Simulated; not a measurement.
# Debugging a many-body input for LaNbO4 (C2/c)

Aim: the G0W0 gap of LaNbO4 (C2/c). The first input has a fault.

Calculated with an electronic-structure code; G0W0 on LDA, plane waves, PAW.

**1. The starting structure**

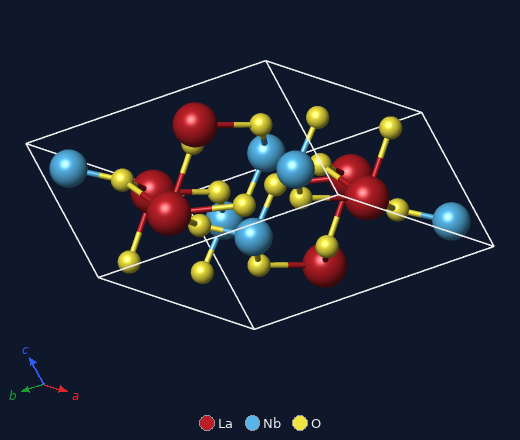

The starting structure, seen from a free direction (lanthanum red, niobium blue, oxygen yellow). This picture shows the conventional cell, with its axes. Some periodic images of atoms are drawn too.

Structure file:

```cif
data_structure
_symmetry_space_group_name_H-M 'P 1'
_symmetry_Int_Tables_number 1
_cell_length_a 6.8298
_cell_length_b 6.8298
_cell_length_c 5.2013
_cell_angle_alpha 110.606
_cell_angle_beta 110.606
_cell_angle_gamma 114.977
_cell_volume 166.22
loop_
_atom_site_label
_atom_site_type_symbol
_atom_site_fract_x
_atom_site_fract_y
_atom_site_fract_z
_atom_site_occupancy
La1 La 0.62998 0.37002 0.25000 1
La2 La 0.37002 0.62998 0.75000 1
Nb3 Nb 0.10210 0.89790 0.25000 1
Nb4 Nb 0.89790 0.10210 0.75000 1
O5 O 0.05525 0.64923 0.34152 1
O6 O 0.35077 0.94475 0.15848 1
O7 O 0.94475 0.35077 0.65848 1
O8 O 0.64923 0.05525 0.84152 1
O9 O 0.79536 0.73160 0.81300 1
O10 O 0.26840 0.20464 0.68700 1
O11 O 0.20464 0.26840 0.18700 1
O12 O 0.73160 0.79536 0.31300 1
```

Geometry: measured cell, ions relaxed with LDA. The runs that relaxed it are not among those shown. Spin-orbit coupling is left out unless a step names it. The default PAW set here is soft_2. Its files were made with PBE.

**2. First try**

input.yaml

```yaml
crystal:
  lattice:
    - [3.6708003299, -5.7595, 0.0]
    - [3.6708003299, 5.7595, 0.0]
    - [-3.4059400324, 0.0, 3.931042379]
  atoms:
    - { symbol: La, position: [0.6299844719, 0.3700155281, 0.25] }
    - { symbol: La, position: [0.3700155281, 0.6299844719, 0.75] }
    - { symbol: Nb, position: [0.1021045416, 0.8978954584, 0.25] }
    - { symbol: Nb, position: [0.8978954584, 0.1021045416, 0.75] }
    - { symbol: O, position: [0.0552478889, 0.6492337013, 0.3415243402] }
    - { symbol: O, position: [0.3507662987, 0.9447521111, 0.1584756598] }
    - { symbol: O, position: [0.9447521111, 0.3507662987, 0.6584756598] }
    - { symbol: O, position: [0.6492337013, 0.0552478889, 0.8415243402] }
    - { symbol: O, position: [0.7953590848, 0.7316029856, 0.8130016407] }
    - { symbol: O, position: [0.2683970144, 0.2046409152, 0.6869983593] }
    - { symbol: O, position: [0.2046409152, 0.2683970144, 0.1869983593] }
    - { symbol: O, position: [0.7316029856, 0.7953590848, 0.3130016407] }
kpoints:
  mp_grid: { grid: [2, 2, 4] }
hamiltonian:
  xc: lda
scf:
  occupations: { method: fixed }
gw:
  n_empty_bands: 175
  ecut_chi: 3000
  qp_bands: [v4, c4]
  qp_kpoints: band_edges
  screening: { model: contour_deformation }
  ecutfock_ratio: 1
```

Command:

```
$ dft run input.yaml --threads 24 --pin off --max-ram 82944MiB --backend cuda --events-out ev --progress --plain --runs-dir out --devices 1 --max-vram 78GiB
```

Numbers of over 12 decimals in the logs are rounded to 6 here.

The program printed:

```text
Error: inconsistent input (gw.ecut_chi, gw.ecutfock_ratio, basis.ecutwfc): ecut_chi = 3000.000 eV exceeds the pair-density box cutoff, ecutfock_ratio times the 420.000 eV up to which the run holds plane waves, 420.000 eV; raise gw.ecutfock_ratio or lower gw.ecut_chi
```

Run time: 0.11 s. Hardware: 24 threads of Arm Neoverse V2, shared host; peak memory 0.053 GiB.

**What went wrong?**

The program refused the input before any cycle.

The program's message: “Error: inconsistent input (gw.ecut_chi, gw.ecutfock_ratio, basis.ecutwfc): ecut_chi = 3000.000 eV exceeds the pair-density box cutoff, ecutfock_ratio times the 420.000 eV up to which the run holds pla …”

The fault: screening cutoff above the basis. The screening basis can't pass the cutoff that the input grants to pair densities.

**3. A better input**

G0W0 replaces the xc potential by the self-energy, built once from these orbitals. Only a window of levels is corrected, while the sums run over the empty bands that the input names.

input.yaml, as its differences from that of step 2:

```diff
@@ -19,3 +19,3 @@
 kpoints:
-  mp_grid: { grid: [2, 2, 4] }
+  mp_grid: { grid: [4, 4, 4] }
 hamiltonian:
@@ -25,4 +25,4 @@
 gw:
-  n_empty_bands: 175
-  ecut_chi: 3000
+  n_empty_bands: 125
+  ecut_chi: 48
   qp_bands: [v4, c4]
@@ -30,2 +30 @@
   screening: { model: contour_deformation }
-  ecutfock_ratio: 1
```

The program printed:

```text
GPUs: using 1 of 1 available (devices: 1).
[...]
Crystal: 12 atoms, lattice volume = 166.220 Å³
Basis set: ecut = 420 eV, 3257 PW (Γ)
Bands: 60, of which v1, the nominal top of the filled ones, is band 48 counted from 1 (47 counted from 0)
Symmetry: 4 space group operations
[...]
k-points: 24 of 64
[...]
SCF iter   1: F=—  HF=-25497.947280 eV  |F-HF|=—  |Δ(HF+E_count)|=         —  Δρ=1.75e-2  dr2=4.76e-1  ethr=1.77e-3  ⟨swp⟩=4.6  Hψ=4884  notcnv=0  defer=232
[...]
SCF iter   8: F=-25497.842474 eV  HF=-25497.842474 eV  |F-HF|=5.88e-9  |Δ(HF+E_count)|=   2.03e-7  Δρ=2.93e-6  dr2=2.04e-8  ethr=1.04e-10  ⟨swp⟩=14.6  Hψ=6424  notcnv=0
SCF 1 converged in 8 iterations: F = -25497.842474 eV  dr2 = 2.04e-8
[...]
NSCF: frozen V_eff on 24 k-points, pencils in batches of 32, up to order 240
[...]
SCF converged after 8 iterations
[...]
17    52     13.1393   -14.1005    -4.8242   -21.3069  0.7850    15.6121    15.5215  root
    18    45      8.0114   -25.4049     4.7257   -20.6610  0.7556     7.9932     7.9932  root
[...]
19    52     13.1663   -14.4943    -5.2195   -22.3454  0.7821    15.9210    15.7980  root ?
[...]
20    51     13.0807   -15.3210    -5.3063   -23.4554  0.7778    16.0580    15.9088  root ?
    20    52     13.0807   -15.3210    -5.3063   -23.4554  0.7778    16.0580    15.9088  root ?
[...]
21    52     13.2007   -15.6413    -6.1992   -25.2573  0.7773    16.8874    16.6175  root ?
[...]
23    47      8.2901   -25.4997     4.6759   -20.8313  0.7584     8.2975     8.2975  root
    23    48      8.2901   -25.4997     4.6759   -20.8313  0.7584     8.2975     8.2975  root
    23    49     12.5688   -13.3739    -4.5091   -19.9654  0.7891    14.7126    14.6512  root
    23    50     12.5688   -13.3739    -4.5091   -19.9654  0.7891    14.7126    14.6512  root
    23    51     13.1124   -15.2632    -5.2440   -23.2763  0.7777    16.0228    15.8814  root ?
    23    52     13.1124   -15.2632    -5.2440   -23.2763  0.7777    16.0228    15.8814  root ?
```

The job ended after 11 s (1 × NVIDIA GB200 (shared by 2 runs) with 24 threads; peak memory 1.5 GiB; 40 s of CPU time).

In the SCF lines HF is the Harris–Foulkes energy and dr2 the Hartree energy of the density residual, in eV; the loop may stop once dr2 is under the threshold and the program's other checks hold. Hψ counts applications of the Hamiltonian.

This step gave:

- bands summed: 173
- RPA ε∞ on this mesh (eigenvalues): 4.545, 4.652, 5.067
- plane waves in the screening matrix: 117
- q-points in the mesh: 64
- G0W0 gap on the mesh: 5.530 eV
- k of the valence top: 0, 0, 0
- k of the conduction bottom: -0.5, -0.5, 0
- starting gap on the mesh: 3.660 eV
- Z at the valence top: 0.7572
- Z at the conduction bottom: 0.8037
- least direct G0W0 gap on the computed points: 5.673 eV

The gap on the mesh goes from 3.66 eV to 5.53 eV, a correction of +1.87 eV. Between the two edge states, bare exchange in place of the xc potential would open the gap by 11.09 eV, and correlation takes back 9.22 eV.

**4. What came out**

```
first try  : refused after 0.11 s
better run : G0W0 gap on the mesh 5.53 eV (4×4×4 mesh, 125 empty bands, screening to 48 eV)
```

What this shows: The second run differs in: mesh, empty bands, screening cutoff (eV) and ecutfock ratio. Bands and cutoff are finite, so the gap is not at the basis limit. The miss can reach some tenths of an eV and take either sign; the mesh is an error of its own. Empty 4f levels lie among the conduction bands. Their place in the start is unsure; it enters the screening, and the edge itself where they lie low. The many-body steps are scalar-relativistic: spin-orbit coupling is not in them.

[Paths, hosts, dates, memory and timing lines, banners, echoed tables and standing remarks are left out of the program output.]

[Logs are printed without paths, hosts, clocks, repeated set-up lines and the standing remarks that a program may print on its own settings, such as how far it seeks lower states.]

[Runs of the session that timed out or met a known fault of the program may be left out.]

[Cells called generated may have been cut or substituted from an entry of the Crystallography Open Database or the Materials Project.]

[Hosts, paths, dates, database ids (printed as entryN), source tags and the programs' standing remarks are cut or masked in the printed files.]
